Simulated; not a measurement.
Ni4O4F: single-point calculation (part 1 of 3)

Ni4O4F (slab, 9 atoms in the cell), computed with DFT PBEsol, scalar-relativistic, plane waves, PAW, spin-polarised.

The structure derives from an entry of the Crystallography Open Database. It belongs to a series of runs on one base structure; here: F lifted by +1.20 A from its best place. Figures and captions count atoms from 1; the log counts them from 0 in places.

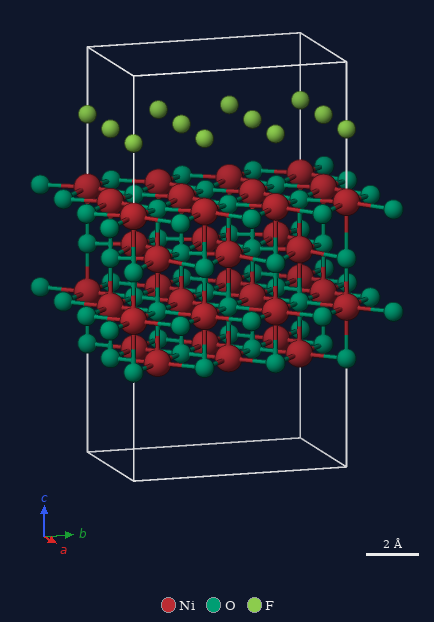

**Figure 1.** The structure (ball-and-stick view of the 2 × 3 repeat of the cell, with the vacuum cut short, seen slightly off an axis; bonded neighbours outside the cell are drawn too). An atom can appear more than once, as a periodic image.

### Input
```yaml
crystal:
  lattice:
    - [2.9105323064, 0.0, 0.0]
    - [0.0, 2.9105323064, 0.0]
    - [0.0, 0.0, 25.1741713921]
  atoms:
    - { symbol: Ni, position: [0.5, 0.5, 0.3376476575], spin: 1.31 }
    - { symbol: O, position: [0.0, 0.0, 0.3376476575] }
    - { symbol: Ni, position: [0.0, 0.0, 0.4194003833], spin: -0.47 }
    - { symbol: O, position: [0.5, 0.5, 0.4194003833] }
    - { symbol: Ni, position: [0.5, 0.5, 0.5023983373], spin: -1.27 }
    - { symbol: O, position: [0.0, 0.0, 0.4959982122], spin: -0.14 }
    - { symbol: Ni, position: [0.0, 0.0, 0.5851817103], spin: 1.12 }
    - { symbol: O, position: [0.5, 0.5, 0.5814362893] }
    - { symbol: F, position: [0.0, 0.0, 0.7006442835], spin: 1.0 }
basis:
  ecutwfc: 420
kpoints:
  mp_grid: { grid: [10, 10, 1] }
hamiltonian:
  xc: pbesol
scf:
  occupations: { method: gaussian, width: 0.1 }
output:
  forces: true
  stress: true
  eigenvalues: true
  populations: true
  write_density: true
  write_potential: true
  elf: true
  volumetric_format: npy
magnetization:
  spin_polarized: true
efield:
  axis: 3
  dipole_correction: true
  ramp_width: 0.04
```

Machine: 4 threads of AMD EPYC (Zen 3), 192 GiB of memory available, shared host.

Command:
```bash
dft run input.yaml --threads 4 --pin off --max-ram 10240MiB --backend cpu --events-out ev --progress --plain --runs-dir out
```

### Output
```
Engine: dft, x86_64-unknown-linux-gnu
Pseudopotentials: kind: paw
Pseudopotential: Ni, paw, valence charge 18, recommended cutoff 420 eV (normal), Ni.paw
Pseudopotential: O, paw, valence charge 6, recommended cutoff 420 eV (normal), O.paw
Pseudopotential: F, paw, valence charge 7, recommended cutoff 420 eV (normal), F.paw
Functional definition: PBEsol
  exchange = pbesol_x
  correlation = pbesol_c
Crystal: 9 atoms, lattice volume = 213.255 Å³
Basis set: ecut = 420 eV, 4129 PW (Γ), exchange–correlation on 40×40×360 points (8 copies of the dense FFT grid, shifted against one another)
Bands: 65, of which v1, the nominal top of the filled ones, is band 52 counted from 1 (51 counted from 0)
Symmetry: 8 space group operations
k-points: 21 of 100
Non-local potential: Ni, projectors of the file, l = 0: 3, l = 1: 2, l = 2: 3, l = 3: 1
Non-local potential: O, projectors of the file, l = 0: 2, l = 1: 2, l = 2: 1
Non-local potential: F, projectors of the file, l = 0: 2, l = 1: 2, l = 2: 1
PAW form: soft (Blöchl's): semilocal exchange-correlation on the pseudo side does not see the compensation charge
PAW frozen core: Ni, regenerated for the run's functional, and the local potential with it (the file was generated under x = pbe(κ = 0.804, μ = 0.2195149727645171), c = pbe(β = 0.06672455060314922))
PAW frozen core: O, regenerated for the run's functional, and the local potential with it (the file was generated under x = pbe(κ = 0.804, μ = 0.2195149727645171), c = pbe(β = 0.06672455060314922))
PAW frozen core: F, regenerated for the run's functional, and the local potential with it (the file was generated under x = pbe(κ = 0.804, μ = 0.2195149727645171), c = pbe(β = 0.06672455060314922))
PAW one-centre angular grid: Ni, 590 points (default); XC on 64 Gauss nodes
PAW one-centre angular grid: O, 110 points (default); XC on 64 Gauss nodes
PAW one-centre angular grid: F, 110 points (default); XC on 64 Gauss nodes
Starting moments: Σ|m| = 5.31 μB on 6 of 9 sites
Initial wavefunctions: pseudopotential atomic-orbital guess
Functional: x = pbesol(κ = 0.804, μ = 0.12345679012345678), c = pbesol(β = 0.046)
SCF iter   1: F=—  HF=-26251.857219 eV  |F-HF|=—  |Δ(HF+E_count)|=         —  Δρ=7.80e-2 (↑7.27e-2 ↓7.80e-2)  dr2=2.83e1  dr2_m=7.34e0  M=0.843 μB ∫|m|=7.112 μB  β_m=0.64  ethr=3.10e-3  p=0.000 e·Å  D=1.19e-5 V/Å  ΔV_dip=-0.00 eV  dr2_dipole=8.42e0  V_vac-E_F(+/−)=6.97/6.97 eV  ⟨swp⟩=6.8  Hψ=11165  notcnv=0  defer=82
Mixer restart at iter 1: flushing history
efield: sawtooth ramp at fractional position 0.9991 (placed from the atoms, in the widest stretch of the axis that holds none; the zero of the levels goes with the place), width 0.0400; the density the first Hamiltonian is built on has a dipole p = 0.000 e·Å; the dipole correction subtracts the counter field D = 1.19e-5 V/Å, which shifts the + side's vacuum level by -0.00 eV against the − side's; the planar-averaged density in the ramp window peaks in size at 2.0e-5 e/Å³
preconditioner: auto → LDOS  [metal: Δε(μ)=0.005 eV  Ē_g=10.926 eV  σ=0.100 eV  W_gap=0.03  n_scr=54 (ndim 8)  ℏωp=21.4 eV  f_vac=0.562  D(μ)=14.86/eV (n_scr^D=180)]
spin=Collinear: LDOS preconditioning applied to the charge; magnetization (m = ρ↑ − ρ↓) channel mixes plain (no charge-response kernel on spin).
SCF iter   2: F=—  HF=-26252.899932 eV  |F-HF|=—  |Δ(HF+E_count)|=    1.04e0  Δρ=3.75e-2 (↑3.75e-2 ↓3.64e-2)  dr2=1.47e1  dr2_m=6.25e-1  M=0.970 μB ∫|m|=6.939 μB  β_m=0.39  ethr=3.10e-3  p=-0.128 e·Å  D=-1.09e-1 V/Å  ΔV_dip=2.74 eV  dr2_dipole=3.69e0  V_vac-E_F(+/−)=7.99/5.25 eV  ⟨swp⟩=2.4  Hψ=4739  notcnv=0  defer=291
density mixer auto → msr1: a metal under ldos (density of states about μ 3.41 of a free-electron gas's, 54 screened modes)
SCF iter   3: F=—  HF=-26253.361803 eV  |F-HF|=—  |Δ(HF+E_count)|=   4.62e-1  Δρ=2.75e-2 (↑2.75e-2 ↓2.60e-2)  dr2=3.30e0  dr2_m=9.06e-1  M=0.870 μB ∫|m|=6.705 μB  β_m=0.66  ethr=3.10e-3  p=-0.246 e·Å  D=-2.08e-1 V/Å  ΔV_dip=5.25 eV  dr2_dipole=4.21e-1  V_vac-E_F(+/−)=9.52/4.28 eV  ⟨swp⟩=2.4  Hψ=3611  notcnv=0  defer=285
SCF iter   4: F=—  HF=-26254.030336 eV  |F-HF|=—  |Δ(HF+E_count)|=   6.69e-1  Δρ=1.62e-2 (↑1.62e-2 ↓1.26e-2)  dr2=7.57e-1  dr2_m=1.25e-1  M=0.868 μB ∫|m|=6.453 μB  β_m=0.60  ethr=3.10e-3  p=-0.306 e·Å  D=-2.60e-1 V/Å  ΔV_dip=6.54 eV  dr2_dipole=2.48e-2  V_vac-E_F(+/−)=10.54/4.00 eV  ⟨swp⟩=2.4  Hψ=4346  notcnv=0  defer=277
SCF iter   5: F=—  HF=-26253.793494 eV  |F-HF|=—  |Δ(HF+E_count)|=   2.37e-1  Δρ=6.01e-3 (↑6.01e-3 ↓4.52e-3)  dr2=5.94e-2  dr2_m=4.00e-2  M=1.004 μB ∫|m|=6.206 μB  β_m=0.62  ethr=7.35e-4  p=-0.286 e·Å  D=-2.42e-1 V/Å  ΔV_dip=6.10 eV  dr2_dipole=6.39e-3  V_vac-E_F(+/−)=10.64/4.54 eV  ⟨swp⟩=3.2  Hψ=5732  notcnv=0  defer=268
SCF iter   6: F=—  HF=-26253.788426 eV  |F-HF|=—  |Δ(HF+E_count)|=   5.07e-3  Δρ=2.27e-3 (↑1.87e-3 ↓2.27e-3)  dr2=9.19e-3  dr2_m=5.91e-3  M=0.997 μB ∫|m|=6.204 μB  β_m=0.81  ethr=5.77e-5  p=-0.285 e·Å  D=-2.42e-1 V/Å  ΔV_dip=6.09 eV  dr2_dipole=4.57e-5  V_vac-E_F(+/−)=10.46/4.37 eV  ⟨swp⟩=2.9  Hψ=5171  notcnv=0  defer=240
SCF iter   7: F=—  HF=-26253.791677 eV  |F-HF|=—  |Δ(HF+E_count)|=   3.25e-3  Δρ=1.12e-3 (↑1.12e-3 ↓1.04e-3)  dr2=1.82e-3  dr2_m=1.94e-3  M=1.043 μB ∫|m|=6.121 μB  β_m=0.82  ethr=8.92e-6  p=-0.281 e·Å  D=-2.38e-1 V/Å  ΔV_dip=6.00 eV  dr2_dipole=4.70e-6  V_vac-E_F(+/−)=10.37/4.37 eV  ⟨swp⟩=2.1  Hψ=4785  notcnv=0  defer=240
SCF iter   8: F=—  HF=-26253.791849 eV  |F-HF|=—  |Δ(HF+E_count)|=   1.71e-4  Δρ=9.15e-4 (↑9.15e-4 ↓6.33e-4)  dr2=4.14e-4  dr2_m=1.09e-3  M=1.059 μB ∫|m|=6.101 μB  β_m=0.91  ethr=1.76e-6  p=-0.283 e·Å  D=-2.40e-1 V/Å  ΔV_dip=6.05 eV  dr2_dipole=3.53e-5  V_vac-E_F(+/−)=10.37/4.33 eV  ⟨swp⟩=2.8  Hψ=4865  notcnv=0  defer=238
SCF iter   9: F=—  HF=-26253.791966 eV  |F-HF|=—  |Δ(HF+E_count)|=   1.17e-4  Δρ=6.14e-4 (↑3.32e-4 ↓6.14e-4)  dr2=6.30e-4  dr2_m=2.87e-4  M=1.078 μB ∫|m|=6.081 μB  β_m=0.93  ethr=4.02e-7  p=-0.283 e·Å  D=-2.40e-1 V/Å  ΔV_dip=6.04 eV  dr2_dipole=6.26e-6  V_vac-E_F(+/−)=10.38/4.34 eV  ⟨swp⟩=2.7  Hψ=5524  notcnv=0  defer=238
SCF iter  10: F=—  HF=-26253.791895 eV  |F-HF|=—  |Δ(HF+E_count)|=   7.07e-5  Δρ=3.73e-4 (↑3.73e-4 ↓2.69e-4)  dr2=3.43e-4  dr2_m=1.12e-4  M=1.102 μB ∫|m|=6.062 μB  β_m=0.96  ethr=4.02e-7  p=-0.284 e·Å  D=-2.41e-1 V/Å  ΔV_dip=6.06 eV  dr2_dipole=3.72e-5  V_vac-E_F(+/−)=10.39/4.33 eV  ⟨swp⟩=2.3  Hψ=5066  notcnv=0  defer=238
SCF iter  11: F=—  HF=-26253.791859 eV  |F-HF|=—  |Δ(HF+E_count)|=   3.59e-5  Δρ=1.05e-4 (↑1.05e-4 ↓6.15e-5)  dr2=2.06e-5  dr2_m=9.23e-6  M=1.105 μB ∫|m|=6.058 μB  β_m=0.98  ethr=3.33e-7  p=-0.284 e·Å  D=-2.41e-1 V/Å  ΔV_dip=6.07 eV  dr2_dipole=1.47e-7  V_vac-E_F(+/−)=10.39/4.32 eV  ⟨swp⟩=2.1  Hψ=4207  notcnv=0  defer=238
SCF iter  12: F=—  HF=-26253.791861 eV  |F-HF|=—  |Δ(HF+E_count)|=   1.57e-6  Δρ=9.94e-5 (↑4.32e-5 ↓9.94e-5)  dr2=3.24e-5  dr2_m=3.90e-6  M=1.107 μB ∫|m|=6.057 μB  β_m=0.98  ethr=2.00e-8  p=-0.284 e·Å  D=-2.41e-1 V/Å  ΔV_dip=6.06 eV  dr2_dipole=4.35e-6  V_vac-E_F(+/−)=10.39/4.33 eV  ⟨swp⟩=2.9  Hψ=5912  notcnv=0  defer=238
SCF iter  13: F=—  HF=-26253.791857 eV  |F-HF|=—  |Δ(HF+E_count)|=   3.69e-6  Δρ=5.09e-5 (↑5.09e-5 ↓2.80e-5)  dr2=3.14e-6  dr2_m=2.28e-6  M=1.108 μB ∫|m|=6.056 μB  β_m=0.99  ethr=2.00e-8  p=-0.284 e·Å  D=-2.41e-1 V/Å  ΔV_dip=6.06 eV  dr2_dipole=1.59e-7  V_vac-E_F(+/−)=10.39/4.33 eV  ⟨swp⟩=2.0  Hψ=4560  notcnv=0  defer=238
SCF iter  14: F=—  HF=-26253.791858 eV  |F-HF|=—  |Δ(HF+E_count)|=   5.27e-7  Δρ=2.44e-5 (↑2.44e-5 ↓2.07e-5)  dr2=2.00e-6  dr2_m=3.86e-7  M=1.109 μB ∫|m|=6.055 μB  β_m=0.86  ethr=3.05e-9  p=-0.284 e·Å  D=-2.41e-1 V/Å  ΔV_dip=6.06 eV  dr2_dipole=9.41e-8  V_vac-E_F(+/−)=10.39/4.32 eV  ⟨swp⟩=2.5  Hψ=5043  notcnv=0  defer=238
SCF iter  15: F=—  HF=-26253.791858 eV  |F-HF|=—  |Δ(HF+E_count)|=   1.00e-7  Δρ=1.19e-5 (↑1.19e-5 ↓7.37e-6)  dr2=3.43e-7  dr2_m=6.58e-8  M=1.110 μB ∫|m|=6.054 μB  β_m=0.83  ethr=1.94e-9  p=-0.284 e·Å  D=-2.41e-1 V/Å  ΔV_dip=6.06 eV  dr2_dipole=1.17e-9  V_vac-E_F(+/−)=10.39/4.32 eV  ⟨swp⟩=2.8  Hψ=5442  notcnv=0  defer=238
SCF iter  16: F=—  HF=-26253.791858 eV  |F-HF|=—  |Δ(HF+E_count)|=   2.11e-8  Δρ=5.04e-6 (↑5.04e-6 ↓2.25e-6)  dr2=6.41e-8  dr2_m=1.43e-8  M=1.110 μB ∫|m|=6.054 μB  β_m=0.86  ethr=3.33e-10  p=-0.284 e·Å  D=-2.41e-1 V/Å  ΔV_dip=6.06 eV  dr2_dipole=9.83e-9  V_vac-E_F(+/−)=10.39/4.32 eV  ⟨swp⟩=2.3  Hψ=4766  notcnv=0  defer=238
SCF iter  17: F=-26253.791858 eV  HF=-26253.791858 eV  |F-HF|=1.24e-8  |Δ(HF+E_count)|=   4.11e-8  Δρ=1.12e-6 (↑1.12e-6 ↓1.11e-6)  dr2=1.21e-8  dr2_m=1.45e-9  M=1.110 μB ∫|m|=6.054 μB  ethr=6.23e-11  p=-0.284 e·Å  D=-2.41e-1 V/Å  ΔV_dip=6.06 eV  dr2_dipole=2.24e-9  V_vac-E_F(+/−)=10.39/4.32 eV  ⟨swp⟩=22.3  Hψ=27153  notcnv=0
SCF 1 converged in 17 iterations: F = -26253.791858 eV  dr2 = 1.21e-8
  greatest PAW one-centre occupation: 1.002 electrons in one spin orbital (limit 2), on the Ni atom at site 0 (counted from 0), in its partial waves of l = 1
Initial density: read from a saved state, or passed on in memory by an earlier SCF of this step, an earlier step, the calling program or the single point that the run made first
Starting moments: Σ|m| = 5.31 μB on 6 of 9 sites; this step starts from the density that it was given
Initial wavefunctions: those read from a saved state, or passed on in memory by an earlier step or the calling program
iter 1 solved again at ethr=1.18e-11 eV; its pass at ethr=9.71e-7 eV (dr2=1.21e-8 eV) is discarded
SCF iter   1: F=—  HF=-26253.791858 eV  |F-HF|=—  |Δ(HF+E_count)|=         —  Δρ=1.12e-6 (↑1.12e-6 ↓1.11e-6)  dr2=1.21e-8  dr2_m=1.45e-9  M=1.110 μB ∫|m|=6.054 μB  ethr=1.18e-11  p=-0.284 e·Å  D=-2.41e-1 V/Å  ΔV_dip=6.06 eV  dr2_dipole=2.24e-9  V_vac-E_F(+/−)=10.39/4.32 eV  ⟨swp⟩=1.0  Hψ=10630  notcnv=0
efield: sawtooth ramp at fractional position 0.9991 (kept from the solve that this one continues, or follows in the run), width 0.0400; the density the first Hamiltonian is built on has a dipole p = -0.284 e·Å; the dipole correction subtracts the counter field D = -2.41e-1 V/Å, which shifts the + side's vacuum level by +6.06 eV against the − side's; the planar-averaged density in the ramp window peaks in size at 2.9e-5 e/Å³
preconditioner: auto → LDOS  [metal: Δε(μ)=0.011 eV  Ē_g=10.655 eV  σ=0.100 eV  W_gap=0.06  n_scr=54 (ndim 8)  ℏωp=21.4 eV  f_vac=0.575  D(μ)=7.28/eV (n_scr^D=54)]
spin=Collinear: LDOS preconditioning applied to the charge; magnetization (m = ρ↑ − ρ↓) channel mixes plain (no charge-response kernel on spin).
SCF iter   2: F=—  HF=-26270.647720 eV  |F-HF|=—  |Δ(HF+E_count)|=    1.69e1  Δρ=1.83e-1 (↑1.83e-1 ↓1.60e-1)  dr2=1.50e3  dr2_m=7.14e0  M=1.695 μB ∫|m|=2.803 μB  ethr=9.71e-7  p=-0.552 e·Å  D=-4.69e-1 V/Å  ΔV_dip=11.80 eV  dr2_dipole=7.61e2  V_vac-E_F(+/−)=12.55/0.76 eV  ⟨swp⟩=1.9  Hψ=17952  notcnv=0
SCF iter   3: F=—  HF=-26254.161753 eV  |F-HF|=—  |Δ(HF+E_count)|=    1.65e1  Δρ=4.72e-2 (↑1.83e-2 ↓4.72e-2)  dr2=3.74e1  dr2_m=8.81e-1  M=2.418 μB ∫|m|=6.248 μB  ethr=9.71e-7  p=-0.287 e·Å  D=-2.43e-1 V/Å  ΔV_dip=6.13 eV  dr2_dipole=1.41e1  V_vac-E_F(+/−)=10.78/4.65 eV  ⟨swp⟩=1.9  Hψ=13419  notcnv=0
SCF iter   4: F=—  HF=-26253.806722 eV  |F-HF|=—  |Δ(HF+E_count)|=   3.55e-1  Δρ=5.89e-3 (↑3.95e-3 ↓5.89e-3)  dr2=4.11e-1  dr2_m=1.40e-2  M=1.794 μB ∫|m|=5.570 μB  ethr=9.71e-7  p=-0.281 e·Å  D=-2.38e-1 V/Å  ΔV_dip=6.00 eV  dr2_dipole=2.59e-2  V_vac-E_F(+/−)=10.41/4.41 eV  ⟨swp⟩=1.5  Hψ=10508  notcnv=0
this SCF's setup event announced max_iter 4: a cap that the engine derives, which gives way to 183 iterations because this look along open shells stands lower than the state that it set out from. From here on the SCF can send more iterations than it announced.
SCF iter   5: F=—  HF=-26253.799055 eV  |F-HF|=—  |Δ(HF+E_count)|=   7.67e-3  Δρ=1.18e-3 (↑7.13e-4 ↓1.18e-3)  dr2=1.43e-2  dr2_m=4.11e-4  M=1.725 μB ∫|m|=5.507 μB  ethr=9.71e-7  p=-0.286 e·Å  D=-2.43e-1 V/Å  ΔV_dip=6.11 eV  dr2_dipole=2.01e-3  V_vac-E_F(+/−)=10.38/4.27 eV  ⟨swp⟩=1.3  Hψ=7196  notcnv=0
SCF iter   6: F=—  HF=-26253.798779 eV  |F-HF|=—  |Δ(HF+E_count)|=   2.76e-4  Δρ=5.87e-5 (↑1.87e-5 ↓5.87e-5)  dr2=3.96e-5  dr2_m=1.16e-6  M=1.711 μB ∫|m|=5.490 μB  ethr=9.71e-7  p=-0.286 e·Å  D=-2.43e-1 V/Å  ΔV_dip=6.11 eV  dr2_dipole=2.04e-5  V_vac-E_F(+/−)=10.38/4.27 eV  ⟨swp⟩=1.0  Hψ=5628  notcnv=0
SCF iter   7: F=—  HF=-26253.798782 eV  |F-HF|=—  |Δ(HF+E_count)|=   2.42e-6  Δρ=1.15e-5 (↑5.03e-6 ↓1.15e-5)  dr2=1.77e-6  dr2_m=5.90e-8  M=1.711 μB ∫|m|=5.491 μB  ethr=4.15e-8  p=-0.286 e·Å  D=-2.43e-1 V/Å  ΔV_dip=6.11 eV  dr2_dipole=7.88e-7  V_vac-E_F(+/−)=10.37/4.27 eV  ⟨swp⟩=1.0  Hψ=5628  notcnv=0
SCF iter   8: F=—  HF=-26253.798782 eV  |F-HF|=—  |Δ(HF+E_count)|=   7.89e-8  Δρ=7.97e-6 (↑3.72e-6 ↓7.97e-6)  dr2=1.03e-6  dr2_m=2.87e-8  M=1.711 μB ∫|m|=5.491 μB  ethr=1.83e-9  p=-0.286 e·Å  D=-2.43e-1 V/Å  ΔV_dip=6.11 eV  dr2_dipole=4.01e-7  V_vac-E_F(+/−)=10.37/4.27 eV  ⟨swp⟩=1.0  Hψ=5628  notcnv=0
SCF iter   9: F=—  HF=-26253.798782 eV  |F-HF|=—  |Δ(HF+E_count)|=  7.28e-11  Δρ=6.26e-6 (↑1.17e-6 ↓6.26e-6)  dr2=6.60e-7  dr2_m=1.80e-8  M=1.711 μB ∫|m|=5.491 μB  ethr=1.05e-9  p=-0.286 e·Å  D=-2.43e-1 V/Å  ΔV_dip=6.11 eV  dr2_dipole=3.63e-7  V_vac-E_F(+/−)=10.37/4.27 eV  ⟨swp⟩=1.0  Hψ=5628  notcnv=0
SCF iter  10: F=—  HF=-26253.798782 eV  |F-HF|=—  |Δ(HF+E_count)|=   5.28e-9  Δρ=2.12e-6 (↑1.07e-6 ↓2.12e-6)  dr2=7.22e-8  dr2_m=1.63e-9  M=1.711 μB ∫|m|=5.491 μB  ethr=9.71e-11  p=-0.286 e·Å  D=-2.43e-1 V/Å  ΔV_dip=6.11 eV  dr2_dipole=2.99e-8  V_vac-E_F(+/−)=10.37/4.27 eV  ⟨swp⟩=1.0  Hψ=5628  notcnv=0
SCF iter  11: F=-26253.798782 eV  HF=-26253.798782 eV  |F-HF|=1.39e-8  |Δ(HF+E_count)|=  6.18e-10  Δρ=8.65e-7 (↑2.03e-7 ↓8.65e-7)  dr2=9.90e-9  dr2_m=2.59e-10  M=1.711 μB ∫|m|=5.491 μB  ethr=7.40e-11  p=-0.286 e·Å  D=-2.43e-1 V/Å  ΔV_dip=6.11 eV  dr2_dipole=4.14e-9  V_vac-E_F(+/−)=10.37/4.27 eV  ⟨swp⟩=1.0  Hψ=5628  notcnv=0
SCF iter  12: F=-26253.798782 eV  HF=-26253.798782 eV  |F-HF|=1.28e-8  |Δ(HF+E_count)|=    0.00e0  Δρ=8.30e-7 (↑1.82e-7 ↓8.30e-7)  dr2=9.07e-9  dr2_m=2.42e-10  M=1.711 μB ∫|m|=5.491 μB  ethr=9.61e-12  p=-0.286 e·Å  D=-2.43e-1 V/Å  ΔV_dip=6.11 eV  dr2_dipole=3.83e-9  V_vac-E_F(+/−)=10.37/4.27 eV  ⟨swp⟩=1.0  Hψ=5629  notcnv=0
SCF 2 converged in 12 iterations: F = -26253.798782 eV  dr2 = 9.07e-9
iter 1 solved again at ethr=9.51e-12 eV; its pass at ethr=3.10e-3 eV (dr2=9.80e-9 eV) is discarded
```

The PBEsol single point behind this (9 atoms in its input) took 3.8 min of wall time on 4 threads of AMD EPYC 7R43 (Zen 3). The machine was shared, and the program was a development build.
